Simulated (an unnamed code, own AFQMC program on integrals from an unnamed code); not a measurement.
**BSiH₂ (doublet): AFQMC on the coupled-cluster ladder at distance Si1–B2 = 6.432 Å, cc-pVDZ**

How near does AFQMC come to the top of the ladder for BSiH₂ (doublet)?

Method: cc-pVDZ, frozen cores; program: unnamed code, Gaussian basis, and an in-house AFQMC program on its integrals; all values are calculated.

The runs, in order: PBE (unrestricted); r2SCAN (unrestricted); PBE0 (unrestricted); B3LYP (unrestricted); wB97M-V (unrestricted); B2PLYP (unrestricted); CCSD(T) on UHF; CCSDT(Q) on UHF; Phaseless AFQMC, CISD trial on UHF; CCSD(T) on ROHF; CCSDT(Q) on ROHF; Phaseless AFQMC, CISD trial on ROHF.

1 further run of the same task is left out (it didn't finish).

### Step 1. The geometry

The geometry derives from a PBE0/def2-TZVP stationary point (not a proven minimum). One bond is set to the value named and the two fragments are kept rigid.

4 atoms, charge 0, spin multiplicity 2.

Atoms are counted from 1 here; the program's logs count them from 0.

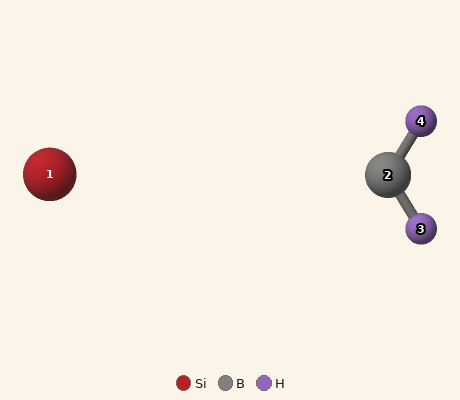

The structure; silicon red, boron grey, hydrogen purple; atoms are numbered from 1 in the order of the file.

As a file:

```xyz
4

Si    0.0000    0.0000    5.1379
B     0.0000    0.0000   -1.2941
H     0.0000   -1.0258   -1.9219
H     0.0000    1.0258   -1.9219
```

### Step 2. PBE (unrestricted)

Contents of in.yaml:

```yaml
crystal:
  periodic: [false, false, false]
  atoms:
    - {symbol: Si, position_ang: [0.000000, 0.000000, 5.137894]}
    - {symbol: B, position_ang: [0.000000, 0.000000, -1.294106]}
    - {symbol: H, position_ang: [0.000000, -1.025810, -1.921895]}
    - {symbol: H, position_ang: [0.000000, 1.025810, -1.921895]}
basis:
  gaussian: {orbitals: cc-pVDZ}
magnetization: {spin_polarized: true, initial_magnetization: 1}
hamiltonian: {xc: {name: PBE}}
output: {orbitals: {seedname: orbitals}}
```

The run is started by

```console
dft run in.yaml --threads 1 --pin off --events-out ev --progress --plain --max-ram 1382MiB
```

The log of the run:

```text
Functional definition: PBE
  name "PBE"
  cite "Perdew, Burke & Ernzerhof, Phys. Rev. Lett. 77, 3865 (1996) doi:10.1103/PhysRevLett.77.3865"
  parent pbe
  parameter kappa = 0.804
  parameter beta = 0.06672455060314922
  exchange = pbe_x(kappa = kappa, mu = beta*pi^2/3)
  correlation = pbe_c(beta = beta)
508 factors; their error is unknown
mean field evaluation 1: about -8539.2050 eV, gradient 3.5e1 eV
mean field evaluation 2: about -8299.0040 eV, gradient 7.1e1 eV
mean field evaluation 4: about -8545.3001 eV, gradient 2.3e1 eV
mean field evaluation 8: about -8545.3000 eV, gradient 2.3e1 eV
mean field evaluation 16: about -8573.7504 eV, gradient 8.1e-2 eV
mean field evaluation 32: about -8573.7527 eV, gradient 3.1e-2 eV
mean field evaluation 64: about -8573.2905 eV, gradient 4.0e0 eV
mean field evaluation 96: about -8573.9301 eV, gradient 2.8e0 eV
mean field evaluation 128: about -8574.0430 eV, gradient 6.1e-2 eV
mean field evaluation 160: about -8574.0424 eV, gradient 1.2e-2 eV
mean field evaluation 192: about -8565.8203 eV, gradient 1.3e1 eV
mean field -8574.04783757 eV, -315.0904463325 hartree, gradient 2.1e-6 eV, S^2 1.754506; 18 other end points of the search recorded, 0 dependent functions left out
reference -8574.04787946 eV, -315.0904478718 hartree; 11, 10 occupied and 31, 32 virtual orbitals, 508 factors
Total energy: -8574.04787946 eV, -315.0904478718 hartree
```

Wall time 15 s (1 thread of Arm Neoverse V1, shared host).

From the report: ⟨S²⟩ of the determinant 1.755 (pure doublet: 0.75). The determinant is far from a pure spin state, so its energy mixes those of several spin states (harmless only where they are near-degenerate, as at dissociation).

### Step 3. r2SCAN (unrestricted)

in.yaml: that of step 2 with these lines changed.

```diff
@@ -10,3 +10,2 @@
 magnetization: {spin_polarized: true, initial_magnetization: 1}
-hamiltonian: {xc: {name: PBE}}
-output: {orbitals: {seedname: orbitals}}
+hamiltonian: {xc: {name: r2SCAN}}
```

Same command.

The log of the run (excerpt; [...] marks lines left out):

```text
Functional definition: r2SCAN
  name "r2SCAN"
  cite "Furness, Kaplan, Ning, Perdew & Sun, J. Phys. Chem. Lett. 11, 8208 (2020) doi:10.1021/acs.jpclett.0c02405"
  cite "Furness, Kaplan, Ning, Perdew & Sun, J. Phys. Chem. Lett. 11, 9248 (2020) doi:10.1021/acs.jpclett.0c03077"
  parent r2scan
[...]
508 factors; their error is unknown
[...]
mean field -8578.24884471 eV, -315.2448304970 hartree, gradient 1.9e-6 eV, S^2 1.759656; 17 other end points of the search recorded, 0 dependent functions left out
reference -8578.24885897 eV, -315.2448310212 hartree; 11, 10 occupied and 31, 32 virtual orbitals, 508 factors
Total energy: -8578.24885897 eV, -315.2448310212 hartree
```

Wall time 47 s (1 thread of Arm Neoverse V1, shared host).

From the report: ⟨S²⟩ of the determinant 1.760 (pure doublet: 0.75). The determinant is far from a pure spin state, so its energy mixes those of several spin states (harmless only where they are near-degenerate, as at dissociation).

### Step 4. PBE0 (unrestricted)

in.yaml: that of step 3 with these lines changed.

```diff
@@ -10,2 +10,3 @@
 magnetization: {spin_polarized: true, initial_magnetization: 1}
-hamiltonian: {xc: {name: r2SCAN}}
+hamiltonian: {xc: {name: PBE0}}
+output: {orbitals: {seedname: orbitals}}
```

The command is unchanged.

The log of the run (excerpt; [...] marks lines left out):

```text
Functional definition: PBE0
  name "PBE0"
  cite "Adamo & Barone, J. Chem. Phys. 110, 6158 (1999) doi:10.1063/1.478522"
  cite "Perdew, Burke & Ernzerhof, Phys. Rev. Lett. 77, 3865 (1996) doi:10.1103/PhysRevLett.77.3865"
  parent pbe
[...]
404 factors; integrals over basis functions are off by at most 1.1e-3 eV
[...]
mean field -8575.17449302 eV, -315.1318501563 hartree, gradient 6.3e-6 eV, S^2 1.755805; 7 other end points of the search recorded, 0 dependent functions left out
reference -8575.17452449 eV, -315.1318513129 hartree; 11, 10 occupied and 31, 32 virtual orbitals, 404 factors
Total energy: -8575.17452449 eV, -315.1318513129 hartree
```

Run time: 9 s. Hardware: 1 thread of Arm Neoverse V1, shared host.

From the report: ⟨S²⟩ of the determinant 1.756 (pure doublet: 0.75). The determinant is far from a pure spin state, so its energy mixes those of several spin states (harmless only where they are near-degenerate, as at dissociation).

### Step 5. B3LYP (unrestricted)

in.yaml: that of step 4 with these lines changed.

```diff
@@ -10,3 +10,2 @@
 magnetization: {spin_polarized: true, initial_magnetization: 1}
-hamiltonian: {xc: {name: PBE0}}
-output: {orbitals: {seedname: orbitals}}
+hamiltonian: {xc: {name: B3LYP}}
```

Same command.

The log of the run (excerpt; [...] marks lines left out):

```text
Functional definition: B3LYP
  name "B3LYP"
  cite "Stephens, Devlin, Chabalowski & Frisch, J. Phys. Chem. 98, 11623 (1994) doi:10.1021/j100096a001"
  cite "Becke, Phys. Rev. A 38, 3098 (1988) doi:10.1103/PhysRevA.38.3098"
  cite "Lee, Yang & Parr, Phys. Rev. B 37, 785 (1988) doi:10.1103/PhysRevB.37.785"
  cite "Vosko, Wilk & Nusair, Can. J. Phys. 58, 1200 (1980) doi:10.1139/p80-159"
[...]
404 factors; integrals over basis functions are off by at most 1.1e-3 eV
[...]
mean field -8580.35038964 eV, -315.3220608490 hartree, gradient 1.2e-6 eV, S^2 1.754193; 14 other end points of the search recorded, 0 dependent functions left out
reference -8580.35065937 eV, -315.3220707611 hartree; 11, 10 occupied and 31, 32 virtual orbitals, 404 factors
Total energy: -8580.35065937 eV, -315.3220707611 hartree
```

It took 20 s on 1 thread of Arm Neoverse V1, shared host.

From the report: ⟨S²⟩ of the determinant 1.754 (pure doublet: 0.75). The determinant is far from a pure spin state, so its energy mixes those of several spin states (harmless only where they are near-degenerate, as at dissociation).

### Step 6. wB97M-V (unrestricted)

in.yaml: that of step 5 with these lines changed.

```diff
@@ -10,2 +10,3 @@
 magnetization: {spin_polarized: true, initial_magnetization: 1}
-hamiltonian: {xc: {name: B3LYP}}
+hamiltonian: {xc: {name: wB97M-V}}
+output: {orbitals: {seedname: orbitals}}
```

The command is unchanged.

The log of the run (excerpt; [...] marks lines left out):

```text
Functional definition: wB97M-V
  name "wB97M-V"
  cite "Mardirossian & Head-Gordon, J. Chem. Phys. 144, 214110 (2016) doi:10.1063/1.4952647"
  cite "Becke, J. Chem. Phys. 107, 8554 (1997) doi:10.1063/1.475007"
  cite "Vydrov & Van Voorhis, J. Chem. Phys. 133, 244103 (2010) doi:10.1063/1.3521275"
  # Of w^i u^j: cxij and so on, Table III.
[...]
  gx(w, u) = 1 - cx + cx01*u + cx10*w
  gss(w, u) = css00 + css04*u^4 + css10*w + css20*w^2 + css43*w^4*u^3
  gos(w, u) = cos00 + cos10*w + (cos20 + cos21*u)*w^2 + (cos60 + cos61*u)*w^6
[...]
      + integral(e_c_pw_mod_opposite_spin*gos(b97_w_opposite, b97_u_opposite)) + vv10(b, c)
404 factors; integrals over basis functions are off by at most 1.1e-3 eV
149 factors; integrals over basis functions are off by at most 1.5e-5 eV
[...]
mean field -8578.32228231 eV, -315.2475292793 hartree, gradient 6.2e-6 eV, S^2 1.751616; 7 other end points of the search recorded, 0 dependent functions left out
reference -8578.32232611 eV, -315.2475308889 hartree; 11, 10 occupied and 31, 32 virtual orbitals, 404 factors
Total energy: -8578.32232611 eV, -315.2475308889 hartree
```

Run time: 31 s. Hardware: 1 thread of Arm Neoverse V1, shared host.

From the report: ⟨S²⟩ of the determinant 1.752 (pure doublet: 0.75). The determinant is far from a pure spin state, so its energy mixes those of several spin states (harmless only where they are near-degenerate, as at dissociation).

### Step 7. B2PLYP (unrestricted)

in.yaml: that of step 6 with these lines changed.

```diff
@@ -10,3 +10,3 @@
 magnetization: {spin_polarized: true, initial_magnetization: 1}
-hamiltonian: {xc: {name: wB97M-V}}
-output: {orbitals: {seedname: orbitals}}
+hamiltonian: {xc: {name: B2PLYP}}
+correlation: {electrons: outside_noble_gas}
```

Launched as before.

The log of the run (excerpt; [...] marks lines left out):

```text
Functional definition: B2PLYP
  name "B2PLYP"
  cite "Grimme, J. Chem. Phys. 124, 034108 (2006) doi:10.1063/1.2148954"
  cite "Becke, Phys. Rev. A 38, 3098 (1988) doi:10.1103/PhysRevA.38.3098"
  cite "Lee, Yang & Parr, Phys. Rev. B 37, 785 (1988) doi:10.1103/PhysRevB.37.785"
[...]
404 factors; integrals over basis functions are off by at most 1.1e-3 eV
[...]
mean field -8574.33832078 eV, -315.1011213936 hartree, gradient 5.1e-10 eV, S^2 1.756982; 8 other end points of the search recorded, 0 dependent functions left out
6 core orbitals not correlated: weight in the atoms' cores, before any rotation towards them, 1.000 or more for the frozen orbitals, at most 0.000 for the correlated occupied ones
reference -8574.33849244 eV, -315.1011277018 hartree; 5, 4 occupied and 31, 32 virtual orbitals, 404 factors
second order -3.80612829 eV of doubles, -0.00000000 eV of singles
Total energy: -8575.36614708 eV, -315.1388933132 hartree
```

It took 16 s on 1 thread of Arm Neoverse V1, shared host.

From the report: ⟨S²⟩ of the determinant 1.757 (pure doublet: 0.75). The determinant is far from a pure spin state, so its energy mixes those of several spin states (harmless only where they are near-degenerate, as at dissociation).

### Step 8. CCSD(T) on UHF

in.yaml: that of step 7 with these lines changed.

```diff
@@ -10,3 +10,2 @@
 magnetization: {spin_polarized: true, initial_magnetization: 1}
-hamiltonian: {xc: {name: B2PLYP}}
-correlation: {electrons: outside_noble_gas}
+correlation: {method: ccsd_t, electrons: outside_noble_gas, hamiltonian_folder: ham}
```

Launched as before.

The log of the run (excerpt; [...] marks lines left out):

```text
Functional definition: HF
  name "HF"
  cite "Fock, Z. Phys. 61, 126 (1930) doi:10.1007/BF01340294"
  parent pbe
[...]
404 factors; integrals over basis functions are off by at most 1.1e-3 eV
[...]
mean field -8560.73987505 eV, -314.6013877303 hartree, gradient 3.1e-10 eV, S^2 1.763578; 35 other end points of the search recorded, 0 dependent functions left out
determinant -8560.73987505 eV, -314.6013877303 hartree, with singles and doubles -8564.82949580 eV, -314.7516785207 hartree
determinant -8560.73495399 eV, -314.6012068846 hartree, with singles and doubles -8564.82466408 eV, -314.7515009582 hartree
determinant -8560.73410945 eV, -314.6011758483 hartree, with singles and doubles -8564.82392053 eV, -314.7514736332 hartree
determinant -8560.38793155 eV, -314.5884540452 hartree, with singles and doubles -8564.45656345 eV, -314.7379735095 hartree
[...]
determinant -8560.38288503 eV, -314.5882685891 hartree, with singles and doubles -8564.47033049 eV, -314.7384794389 hartree
determinant -8560.38252440 eV, -314.5882553360 hartree, with singles and doubles -8564.46999363 eV, -314.7384670597 hartree
determinant -8560.38201237 eV, -314.5882365194 hartree, with singles and doubles -8564.46958260 eV, -314.7384519547 hartree
determinant -8560.38165124 eV, -314.5882232479 hartree, with singles and doubles -8564.46924524 eV, -314.7384395569 hartree
6 core orbitals not correlated: weight in the atoms' cores, before any rotation towards them, 1.000 or more for the frozen orbitals, at most 0.000 for the correlated occupied ones
reference -8560.73987505 eV, -314.6013877303 hartree; 5, 4 occupied and 31, 32 virtual orbitals, 404 factors
second order -3.03046708 eV of doubles, -0.00000000 eV of singles
cycle   1  -4.08997504 eV  change    6.3e-7 eV  update   3.4e-6
perturbative correction -0.05949630 eV, -0.0021864488 hartree
Total energy: -8564.88934640 eV, -314.7538779896 hartree
```

Wall time 15 s (1 thread of Arm Neoverse V1, shared host).

From the report: ⟨S²⟩ of the determinant 1.764 (pure doublet: 0.75); correlation -4.1495 eV; T1 0.009; largest double amplitude 0.11. The determinant is far from a pure spin state, so its energy mixes those of several spin states (harmless only where they are near-degenerate, as at dissociation).

This run also writes the integrals to the folder ham.

### Step 9. CCSDT(Q) on UHF

in.yaml: that of step 8 with these lines changed.

```diff
@@ -10,2 +10,2 @@
 magnetization: {spin_polarized: true, initial_magnetization: 1}
-correlation: {method: ccsd_t, electrons: outside_noble_gas, hamiltonian_folder: ham}
+correlation: {method: ccsdt_q, electrons: outside_noble_gas}
```

Launched as before.

The log of the run (excerpt; [...] marks lines left out):

```text
Functional definition: HF
  name "HF"
  cite "Fock, Z. Phys. 61, 126 (1930) doi:10.1007/BF01340294"
  parent pbe
[...]
730 factors; integrals over basis functions are off by at most 1.4e-7 eV
[...]
mean field -8560.73987867 eV, -314.6013878631 hartree, gradient 2.6e-10 eV, S^2 1.763578; 36 other end points of the search recorded, 0 dependent functions left out
determinant -8560.73987867 eV, -314.6013878631 hartree, with singles and doubles -8564.82949762 eV, -314.7516785878 hartree
determinant -8560.73495767 eV, -314.6012070197 hartree, with singles and doubles -8564.82466621 eV, -314.7515010364 hartree
determinant -8560.73411314 eV, -314.6011759838 hartree, with singles and doubles -8564.82392265 eV, -314.7514737112 hartree
determinant -8560.38793525 eV, -314.5884541810 hartree, with singles and doubles -8564.45656801 eV, -314.7379736774 hartree
[...]
determinant -8560.38253561 eV, -314.5882557479 hartree, with singles and doubles -8564.47000316 eV, -314.7384674099 hartree
determinant -8560.38201613 eV, -314.5882366574 hartree, with singles and doubles -8564.46958578 eV, -314.7384520713 hartree
determinant -8560.38166246 eV, -314.5882236602 hartree, with singles and doubles -8564.46925527 eV, -314.7384399254 hartree
6 core orbitals not correlated: weight in the atoms' cores, before any rotation towards them, 1.000 or more for the frozen orbitals, at most 0.000 for the correlated occupied ones
reference -8560.73987867 eV, -314.6013878631 hartree; 5, 4 occupied and 31, 32 virtual orbitals, 730 factors
second order -3.03048488 eV of doubles, -0.00000000 eV of singles
cycle   1  -3.77475323 eV  change   -7.4e-1 eV  update   7.2e-2
[...]
cycle  17  -4.17067346 eV  change   -7.3e-7 eV  update   1.0e-6
perturbative correction -0.00142014 eV, -0.0000521892 hartree
Total energy: -8564.91197227 eV, -314.7547094749 hartree
```

It took 33 s on 1 thread of Arm Neoverse V1, shared host.

From the report: ⟨S²⟩ of the determinant 1.764 (pure doublet: 0.75); correlation -4.1721 eV; T1 0.009; largest double amplitude 0.11. The determinant is far from a pure spin state, so its energy mixes those of several spin states (harmless only where they are near-degenerate, as at dissociation).

### Step 10. Phaseless AFQMC, CISD trial on UHF

It reads the integrals that the CCSD(T) run on this determinant wrote.

The run is started by

```console
afqmc ham --method phaseless --trial cisd --walkers 60 --populations 1 --least-time 40 --time-step 0.005 --steps-per-block 50 --equilibration-blocks 40 --max-blocks 300 --target-error 0.00072 --factor-cut 1e-05 --start spin_pure --seed 143 --release-times 0.24,0.51,0.99,1.62,2.4 --release-step 0.03 --release-every 4 --taylor-order 6
```

The log of the run:

```text
orbitals 36  electrons 5 4  factors 235 of 404
reference energy -314.60138773 Eh
CCSD correlation -0.15030373 Eh in 12 cycles, weight of the determinant in the CISD state 0.8967
energy of the start -314.751507 Eh
 block  time / (1/Eh)  mean weight  energy / Eh
     1     0.250  1.0000  -314.749946
     2     0.500  1.0016  -314.750528
     3     0.750  0.9982  -314.750898
     4     1.000  1.0000  -314.751363
     5     1.250  0.9998  -314.752596
     6     1.500  1.0020  -314.752587
     7     1.750  0.9982  -314.753016
     8     2.000  0.9987  -314.754219
     9     2.250  1.0009  -314.754108
    10     2.500  0.9987  -314.754321
    11     2.750  1.0018  -314.753668
    16     4.000  0.9986  -314.753030
    21     5.250  1.0002  -314.753520
    26     6.500  0.9991  -314.754122
    31     7.750  0.9997  -314.753318
    36     9.000  0.9997  -314.754278
    41    10.250  1.0007  -314.753473
    46    11.500  0.9993  -314.753038
    51    12.750  1.0003  -314.753374
    56    14.000  1.0000  -314.753240
    61    15.250  0.9978  -314.753846
    66    16.500  0.9980  -314.753045
    71    17.750  1.0007  -314.751573
    76    19.000  0.9990  -314.752484
    81    20.250  1.0017  -314.752062
    86    21.500  1.0001  -314.756211
    91    22.750  1.0010  -314.755840
    96    24.000  1.0008  -314.752280
   101    25.250  0.9993  -314.753697
   106    26.500  0.9991  -314.753949
   111    27.750  0.9987  -314.752347
   116    29.000  0.9994  -314.757117
   121    30.250  1.0008  -314.753517
   126    31.500  1.0025  -314.753955
   131    32.750  1.0008  -314.752257
   136    34.000  1.0002  -314.754968
   141    35.250  1.0013  -314.752251
   146    36.500  0.9996  -314.752649
   151    37.750  1.0008  -314.754572
   156    39.000  0.9995  -314.753105
   161    40.250  1.0000  -314.753030
   166    41.500  0.9999  -314.755378
   171    42.750  1.0022  -314.754974
   176    44.000  0.9997  -314.753722
   181    45.250  1.0011  -314.753776
   186    46.500  1.0011  -314.754820
   191    47.750  0.9987  -314.755048
   196    49.000  1.0001  -314.752684
blocks merged  error / Eh  count
     1  0.000122  160
     2  0.000147  80
     4  0.000169  40
     8  0.000195  20
    16  0.000197  10
released: time / (1/Eh)  energy / Eh  error  mean overlap
  0.24  -314.754582  0.000281  0.9980
  0.51  -314.754796  0.000304  0.9974
  0.99  -314.754821  0.000213  0.9761
  1.62  -314.754598  0.000218  0.9952
  2.40  -314.754776  0.000308  0.9968
energy -314.754206 +/- 0.000195 Eh
```

Energy -8564.8983 ± 0.0053 eV. Caveats: constraint bias not in the error.

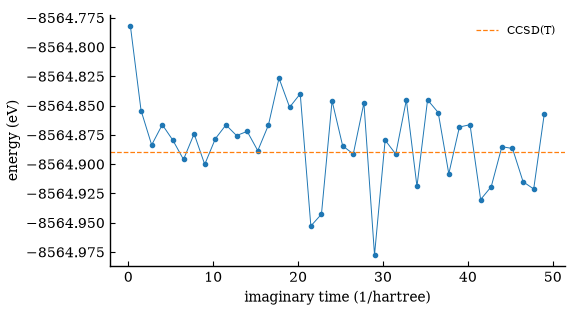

Block energies along the walk.

### Step 11. CCSD(T) on ROHF

in.yaml: that of step 9 with these lines changed.

```diff
@@ -9,3 +9,3 @@
   gaussian: {orbitals: cc-pVDZ}
-magnetization: {spin_polarized: true, initial_magnetization: 1}
-correlation: {method: ccsdt_q, electrons: outside_noble_gas}
+magnetization: {spin_polarized: false, initial_magnetization: 1}
+correlation: {method: ccsd_t, electrons: outside_noble_gas, hamiltonian_folder: ham}
```

The run is started by

```console
dft run in.yaml --threads 1 --pin off --events-out ev --progress --plain --max-ram 1382MiB
```

The log of the run (excerpt; [...] marks lines left out):

```text
Functional definition: HF
  name "HF"
  cite "Fock, Z. Phys. 61, 126 (1930) doi:10.1007/BF01340294"
  parent pbe
[...]
404 factors; integrals over basis functions are off by at most 1.1e-3 eV
[...]
mean field -8558.99153595 eV, -314.5371374533 hartree, gradient 6.3e-7 eV, S^2 0.750000; 18 other end points of the search recorded, 0 dependent functions left out
[...]
determinant -8558.99153595 eV, -314.5371374533 hartree, with singles and doubles -8563.69092285 eV, -314.7098367365 hartree
determinant -8558.98977913 eV, -314.5370728915 hartree, with singles and doubles -8563.68975951 eV, -314.7097939846 hartree
determinant -8558.97970514 eV, -314.5367026790 hartree, with singles and doubles -8563.68239362 eV, -314.7095232932 hartree
determinant -8557.12816358 eV, -314.4686597817 hartree, with singles and doubles -8562.06924015 eV, -314.6502409965 hartree
[...]
determinant -8555.82273109 eV, -314.4206860226 hartree, with singles and doubles -8563.27374569 eV, -314.6945057585 hartree
determinant -8555.82273109 eV, -314.4206860226 hartree, with singles and doubles -8564.81851045 eV, -314.7512748165 hartree
unrestricted determinant -8560.73987505 eV, -314.6013877302 hartree, S^2 1.7636
6 core orbitals not correlated: weight in the atoms' cores, before any rotation towards them, 1.000 or more for the frozen orbitals, at most 0.000 for the correlated occupied ones
reference -8556.24281729 eV, -314.4361239058 hartree; 5, 4 occupied and 31, 32 virtual orbitals, 404 factors
second order -6.74216404 eV of doubles, -0.07502667 eV of singles
cycle   1  -8.57460996 eV  change    3.0e-8 eV  update   1.3e-6
cycle   2  -8.57460914 eV  change    8.2e-7 eV  update   1.0e-6
perturbative correction -0.20031945 eV, -0.0073616042 hartree
WARN: these amplitudes may be one of several solutions (largest doubles amplitude 0.13, level shift 9.04 eV)
Total energy: -8565.01774588 eV, -314.7585965836 hartree
```

Wall time 10 s (1 thread of Arm Neoverse V1, shared host).

From the report: correlation -8.7749 eV; T1 0.337; largest double amplitude 0.13. The report flags that the cluster equations may have other roots.

This run also writes the integrals to the folder ham.

(Part 1 of 2 ends here.)
